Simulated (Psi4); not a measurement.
# C3H2N2 (malononitrile), step by step

Wanted: a structure relaxation (B3LYP-D4/3-21G), then vibrational wavenumbers of C3H2N2 (malononitrile). 

The results are computed with Psi4 1.11.

**Experimental background.**

From NIST CCCBDB, for the gas: dipole moment 3.73 D.

The runs below are set against these values where they give the same quantity.

### Step 1. Starting point

The species is C3H2N2 (7 atoms), meant as a singlet with charge 0. As SMILES, `N#CCC#N`. The coordinates come from a PBE0-D4/def2-TZVP relaxation. The run starts from this shape.

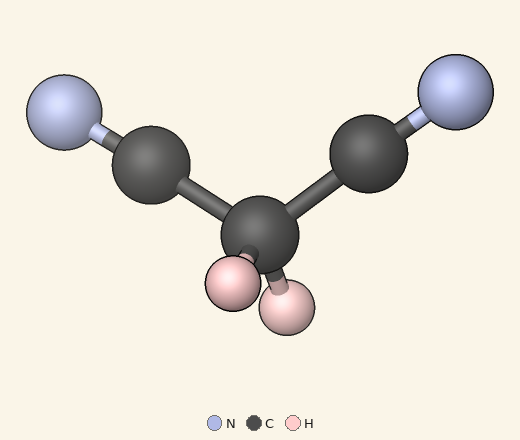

Viewed from a chosen angle; nitrogen light blue, carbon dark grey, hydrogen pink.

### Step 2. A structure relaxation at B3LYP-D4/3-21G (density fitting) (run 1)

File calc.dat:

```
memory 1600 MB

molecule {
  N     -0.585650    -2.221530     0.657900
  C     -0.391150    -1.105540     0.475580
  C     -0.162590     0.319800     0.272420
  C      0.648110     0.600020    -0.906290
  N      1.284310     0.847250    -1.828590
  H      0.334090     0.732850     1.155760
  H     -1.127130     0.827150     0.173200
}

set globals {
  geom_maxiter 60
}

optimize("b3lyp-d4/3-21G")
```

Run with:

```
$ psi4 -n 1 calc.dat calc.out
```

calc.out:

```text
[...]
  Running in c1 symmetry.
[...]
  Nuclear repulsion =  125.494772489757111
[...]
  Multiplicity = 1
[...]
  Nalpha       = 17
  Nbeta        = 17
[...]
    Number of basis functions: 49
[...]
   @DF-RKS iter   1:  -223.55524245255435   -5.15075e-01   1.34360e-02 ADIIS/DIIS
[...]
   @DF-RKS iter   9:  -223.74866603197444   -5.68434e-13   2.69743e-09 DIIS
[...]
    Orbital Energies [Eh]
    ---------------------
    Doubly Occupied:
       1A    -14.284525     2A    -14.284413     3A    -10.237356
       4A    -10.197888     5A    -10.197040     6A     -0.959384
       7A     -0.951653     8A     -0.843682     9A     -0.597692
      10A     -0.548458    11A     -0.522536    12A     -0.381602
      13A     -0.375131    14A     -0.371966    15A     -0.364660
      16A     -0.357171    17A     -0.349527
[...]
  @DF-RKS Final Energy:  -223.74866603197444
   => Energetics <=
    Nuclear Repulsion Energy =            124.6443454947392695
    One-Electron Energy =                -547.3240915787843051
    Two-Electron Energy =                 223.6800607533928371
    DFT Exchange-Correlation Energy =     -24.7420041215111439
    Empirical Dispersion Energy =          -0.0069765798110673
    VV10 Nonlocal Energy =                  0.0000000000000000
    Total Energy =                       -223.7486660319744374
[...]
 Multipole Moments:
 ------------------------------------------------------------------------------------
     Multipole            Electronic (a.u.)      Nuclear  (a.u.)        Total (a.u.)
 ------------------------------------------------------------------------------------
 L = 1.  Multiply by 2.5417464519 to convert [e a0] to [Debye]
 Dipole X            :          0.5366933           -1.0467644           -0.5100711
 Dipole Y            :         -1.0557513            2.0591280            1.0033767
 Dipole Z            :         -0.8993873            1.7541521            0.8547648
 Magnitude           :                                                    1.4133507
[...]
  -Total Gradient:
     Atom            X                  Y                   Z
    ------   -----------------  -----------------  -----------------
       1       -0.000038927431    -0.000050693011     0.000053639096
       2        0.000068746956     0.000016938456    -0.000101724967
       3       -0.000062909793     0.000124470621     0.000106360121
       4       -0.000015756517    -0.000121931121     0.000011109073
       5        0.000031615398     0.000065271700    -0.000040405492
       6        0.000010950852    -0.000026645203    -0.000024608563
       7        0.000016224811    -0.000026974129    -0.000021036557
[...]
    Final optimized geometry and variables:
    Molecular point group: c1
    Full point group: C1
    Geometry (in Angstrom), charge = 0, multiplicity = 1:
    N           -0.730814110718    -1.933125251998     0.901378088003
    C           -0.548789651146    -0.796763058854     0.739676376221
    C           -0.323382432123     0.636136139461     0.541917160953
    C            0.491221571336     0.910001943476    -0.643213559592
    N            1.137543267304     1.133039198745    -1.582959132897
    H            0.176572541482     1.049638124861     1.428257176555
    H           -1.291897424570     1.144357711616     0.440787568745
    Psi4 run time: 0:00:17.12
[...]
```

The script printed:

```text
Optimizer: Optimization complete!
```

Run time: 19 s. Hardware: 1 thread of AMD EPYC 7B13 (Zen 3), shared host; peak memory 0.44 GiB.

The path in brief:

```
step  energy from the first frame kept (eV)  largest force (eV/Å)
   0                                 0.0000                1.8772
   1                                -0.0299                0.0784
   2                                -0.0303                0.0275
   3                                -0.0304                0.0090
```

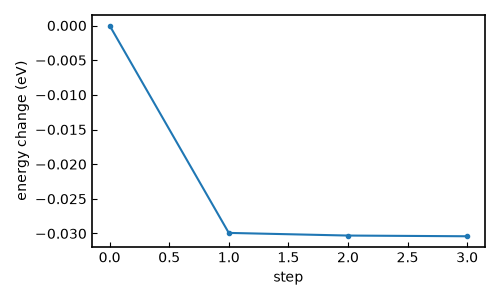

Energy along the run.

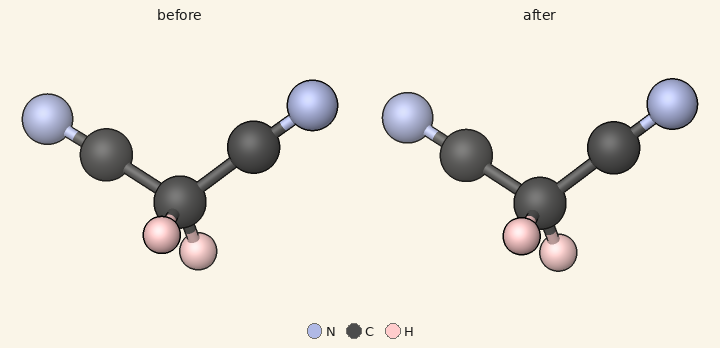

Before and after, at one scale.

After the run. Bond lengths: N1–C2 1.162 Å, C2–C3 1.464 Å, C3–C4 1.464 Å, C4–N5 1.162 Å, C3–H6 1.098 Å, C3–H7 1.098 Å. Angles: N1–C2–C3 179.7°, C2–C3–C4 112.2°, C3–C4–N5 179.7°, C2–C3–H6 109.2°, C2–C3–H7 109.2°, C4–C3–H6 109.2°, C4–C3–H7 109.2°, H6–C3–H7 107.5°.

### Step 3. The harmonic vibrations at B3LYP-D4/3-21G (density fitting) (run 2)

File calc.in:

```
memory 1600 mb

molecule molecule1 {
  0 1
  N     -1.09147368    -4.22268751     1.21810612
  C     -0.74749818    -2.07527266     0.91253363
  C     -0.32153879     0.63251401     0.53882328
  C      1.21783967     1.15004575    -1.70074973
  N      2.43920935     1.57152459    -3.47661230
  H      0.62323735     1.41391954     2.21376313
  H     -2.15176689     1.59291251     0.34771528
  units bohr
}

set globals {
  basis 3-21G
  t 400.0
  rotational_symmetry_number 2
}

freq('b3lyp-d4')
```

Run with:

```
$ psi4 -n 1 calc.in calc.out
```

calc.out (excerpt; [...] marks lines left out):

```text
[...]
  Running in c1 symmetry.
[...]
  Nuclear repulsion =  124.644328474691719
[...]
  Multiplicity = 1
[...]
  Nalpha       = 17
  Nbeta        = 17
[...]
    Number of basis functions: 49
[...]
   @DF-RKS iter   1:  -223.56034330532722   -5.77420e-01   1.32724e-02 ADIIS/DIIS
[...]
   @DF-RKS iter  11:  -223.74866417901109   -1.81899e-12   3.39810e-09 DIIS
[...]
  @DF-RKS Final Energy:  -223.74866417901109
   => Energetics <=
    Nuclear Repulsion Energy =            124.6378762089413357
    One-Electron Energy =                -547.3121504268719946
    Two-Electron Energy =                 223.6741303458963444
    DFT Exchange-Correlation Energy =     -24.7415439367830707
    Empirical Dispersion Energy =          -0.0069763701937120
    VV10 Nonlocal Energy =                  0.0000000000000000
    Total Energy =                       -223.7486641790110866
[...]
 Multipole Moments:
 ------------------------------------------------------------------------------------
     Multipole            Electronic (a.u.)      Nuclear  (a.u.)        Total (a.u.)
 ------------------------------------------------------------------------------------
[...]
  -Total Gradient:
     Atom            X                  Y                   Z
    ------   -----------------  -----------------  -----------------
       1       -0.000041877740    -0.000045618235     0.000045560465
       2        0.000097120700     0.000005793766    -0.000062979556
       3       -0.000322860093    -0.000187307550    -0.000474781029
       4       -0.000158120745    -0.000095738050    -0.000097504012
       5        0.000041873014     0.000058994469    -0.000025559339
       6        0.000454359587     0.000213963968     0.000826162483
       7       -0.000060600778     0.000030377418    -0.000227568321
[...]
  ==> Harmonic Vibrational Analysis <==
[...]
  Freq [cm^-1]                 172.2077            417.7129            452.9271
[...]
  IR activ [km/mol]             6.8264              0.5818              0.0092
[...]
  Freq [cm^-1]                 456.9445            631.1054            913.5458
[...]
  IR activ [km/mol]             0.0000              0.0658              6.1962
[...]
  Freq [cm^-1]                 980.6239            989.7219           1327.0568
[...]
  Freq [cm^-1]                1391.1422           1505.1220           2366.3939
[...]
  Freq [cm^-1]                2372.9306           3057.2030           3090.9842
[...]
```

On the terminal:

```text
Warning: used thermodynamics relations inappropriate for low-frequency modes: ['172.2077' '417.7129' '452.9271' '456.9445']
```

Run time: 2.4 min. Hardware: 1 thread of AMD EPYC 7B13 (Zen 3), shared host; peak memory 0.41 GiB.

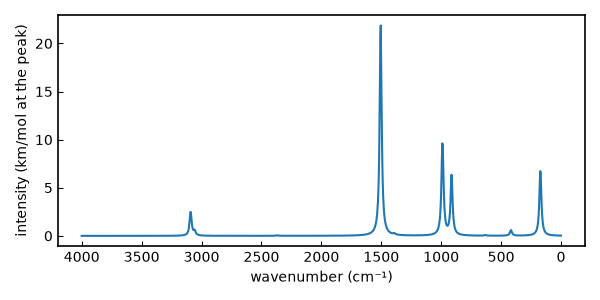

Harmonic infrared spectrum, unscaled, lines broadened by 10 cm⁻¹.

### Step 4. Outcome

| quantity | value |
| --- | --- |
| run 1, B3LYP-D4/3-21G: total energy at the end | -223.74867 Eh |
| run 1, B3LYP-D4/3-21G: dipole moment | 3.59 D |
| run 1, B3LYP-D4/3-21G: HOMO energy | -9.51 eV |
| run 1, B3LYP-D4/3-21G: LUMO energy | -0.20 eV |
| run 1, B3LYP-D4/3-21G: HOMO–LUMO gap | 9.31 eV |
| run 1, B3LYP-D4/3-21G: dispersion energy | -18.32 kJ/mol |
| run 2, B3LYP-D4/3-21G: lowest harmonic wavenumber | 172 cm⁻¹ |
| run 2, B3LYP-D4/3-21G: highest harmonic wavenumber | 3091 cm⁻¹ |
| run 2, B3LYP-D4/3-21G: zero-point energy | 120.4 kJ/mol |
| run 2, B3LYP-D4/3-21G: ideal-gas entropy at 400 K (symmetry number 2 as used) | 73.2 cal/(mol K) |

**Reading.** The optimisation (run 1, B3LYP-D4/3-21G) took 4 steps and changed the energy by -0.030 eV. All 15 modes (run 2, B3LYP-D4/3-21G) are real, so the shape is a minimum at this level. The measured dipole moment is 3.73 D (NIST CCCBDB); the computed value is 0.14 D (4 %) too low.
